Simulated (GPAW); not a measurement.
# F K edges of 7 compounds: what sets the onset?

Does the rising F K edge follow the band gap or the bond length? All spectra come from one set-up (GPAW, PBE, full core hole (charged cell), supercells with 5.5 to 7.6 Å between holes, Gaussian full width 0.9 eV up to 4 eV, rising linearly to 3.5 eV at 25 eV, without spin-orbit coupling).

The database entry behind the starting cell is an old determination (1935), so it need not match the best structure at ambient conditions.

## (1) The compounds, by rising edge

| crystal | nearest neighbours | gap on the mesh (eV) | own zero (eV) | rising edge (eV) | area from −2 to 6 eV about the zero | first maximum above the zero (eV) |
| --- | --- | --- | --- | --- | --- | --- |
| TlF (Fmmm) | 2 Tl at 2.59 Å, 2 Tl at 2.75 Å and 2 Tl at 3.04 Å | 1.87 | 681.9 | 682.7 | 5.8 | 1.9 |
| PbF2 (Fluorocronite, Fm-3m) | 4 Pb at 2.57 Å | 4.39 | 684.1 | 684.3 | 6.4 | 0.9 |
| CdF2 (Fm-3m) | 4 Cd at 2.33 Å | 3.07 | 682.3 | 685.0 | 4.3 | 3.9 |
| BaF2 (Frankdicksonite, Fm-3m) | 4 Ba at 2.68 Å | 6.80 | 685.3 | 685.6 | 7.6 | 0.9 |
| CaF2 (Fluorite, Fm-3m) | 4 Ca at 2.37 Å | 7.28 | 686.1 | 686.9 | 6.6 | 1.5 |
| KMgF3 (Pm-3m) | 2 Mg at 1.99 Å | 7.32 | 686.5 | 688.6 | 8.1 | 3.4 |
| LiF (Griceite, Fm-3m) | 6 Li at 2.01 Å | 9.06 | 687.4 | 689.4 | 10.5 | 4.3 |

The rising edge is where the scaled intensity first reaches 0.6 (total-energy differences plus the lowest empty eigenvalue of the charged cell, less 10.0 eV, the free-atom term for the hole's spin). Curves have a mean of 1 over their first 20 eV.

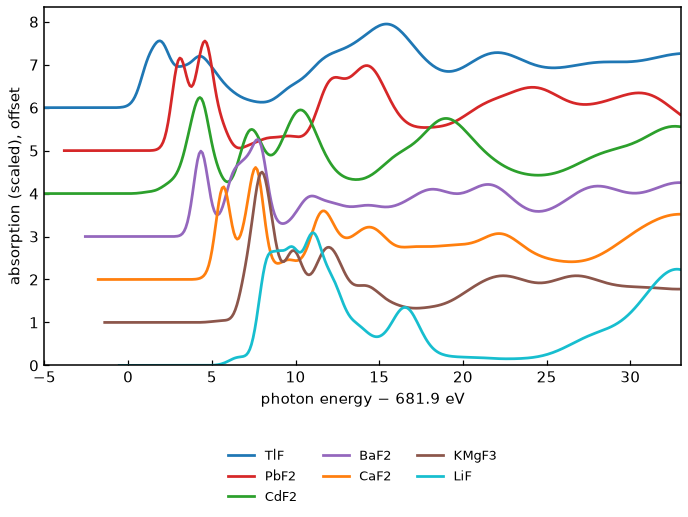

The F K edges, lowest rising edge at the top.

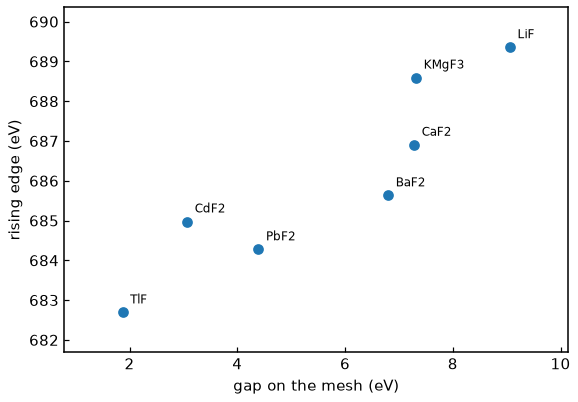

Rising edge against the computed gap.

## (2) Reading

The rising edge spans 6.7 eV, from TlF (Fmmm) to LiF (Griceite, Fm-3m). Its correlation with the gap is strong (r = +0.92, slope +0.83 eV per eV), and that with the nearest distance strong (r = -0.84). The zeros themselves follow the gap with a slope of +0.80 (r = +0.99). The curves also reach 0.6 at different heights above their zeros (0.2 to 2.7 eV), depending on how much absorber p character the lowest empty bands hold. Predicting each rising edge from a line through the other rows misses by 1.1 eV on average, against 2.2 eV for the others' mean, so the gap is a useful guide here. Farthest from the straight line in the gap is BaF2 (Frankdicksonite, Fm-3m) (-1.4 eV). With 7 compounds this is a sample, not a law.

 Lifetime broadening is put in by hand, and intensities beyond about 20 eV depend on it. Meshes are coarse enough for small ripples in TlF (Fmmm), PbF2 (Fluorocronite, Fm-3m), CdF2 (Fm-3m), BaF2 (Frankdicksonite, Fm-3m), CaF2 (Fluorite, Fm-3m), KMgF3 (Pm-3m) and LiF (Griceite, Fm-3m). Some cells keep the holes under 6.5 Å apart, so shapes are probably not fully converged. The structures are entries of the Crystallography Open Database, used as given.

Measured cost of this study's runs, whether or not they are used above (GPAW, PBE, cutoff 500 eV), on shared hosts:

| run | formula | atoms | k-mesh | spectrum's k-mesh | empty bands | core hole | hardware | runs | wall time |
| --- | --- | --- | --- | --- | --- | --- | --- | --- | --- |
| SCF | CaF2; PbF2; KMgF3 | 3 to 20 | 2×2×2 to 8×8×8 | – | – | – | 4 MPI ranks of Arm Neoverse V2 | 6 | 4.7 to 38 s each |
| core-level spectrum | CaF2; PbF2; KMgF3 | 12 to 20 | 2×2×2 to 4×4×4 | 3×3×2 to 4×4×4 | 100 to 188 | FCH | 4 MPI ranks of Arm Neoverse V2 | 3 | 80 s to 3.6 min each |
| SCF | LiF | 2 to 16 | 4×4×4 to 11×11×11 | – | – | – | 4 MPI ranks of Intel Xeon Platinum 8488C (Sapphire Rapids) | 6 | 3.5 to 9.9 s each |
| core-level spectrum | LiF | 16 | 4×4×4 | 5×5×5 | 81 | FCH | 4 MPI ranks of Intel Xeon Platinum 8488C (Sapphire Rapids) | 1 | 24 s |
| SCF | TlF | 2 to 8 | 4×4×4 to 8×8×8 | – | – | – | 4 MPI ranks of Intel Xeon Platinum 8375C at 2.90GHz (Ice Lake) | 2 | 9 to 22 s each |
| core-level spectrum | TlF | 8 | 4×4×4 | 5×5×5 | 106 | FCH | 4 MPI ranks of Intel Xeon Platinum 8375C at 2.90GHz (Ice Lake) | 1 | 82 s |
| SCF | CdF2 | 3 to 18 | 4×3×4 to 8×8×8 | – | – | – | 4 MPI ranks of Arm Neoverse N1 | 2 | 8.3 s to 2.4 min each |
| core-level spectrum | CdF2 | 18 | 4×3×4 | 4×4×4 | 142 | FCH | 4 MPI ranks of Arm Neoverse N1 | 1 | 7.9 min |
| SCF | BaF2 | 3 to 18 | 3×3×3 to 7×7×7 | – | – | – | 4 MPI ranks of Arm Neoverse V1 | 2 | 6.5 s to 1.8 min each |
| core-level spectrum | BaF2 | 18 | 3×3×3 | 4×3×4 | 215 | FCH | 4 MPI ranks of Arm Neoverse V1 | 1 | 7.3 min |

[Hosts, paths, dates, database ids (printed as entryN), source tags and the programs' standing remarks are cut or masked in the printed files.]
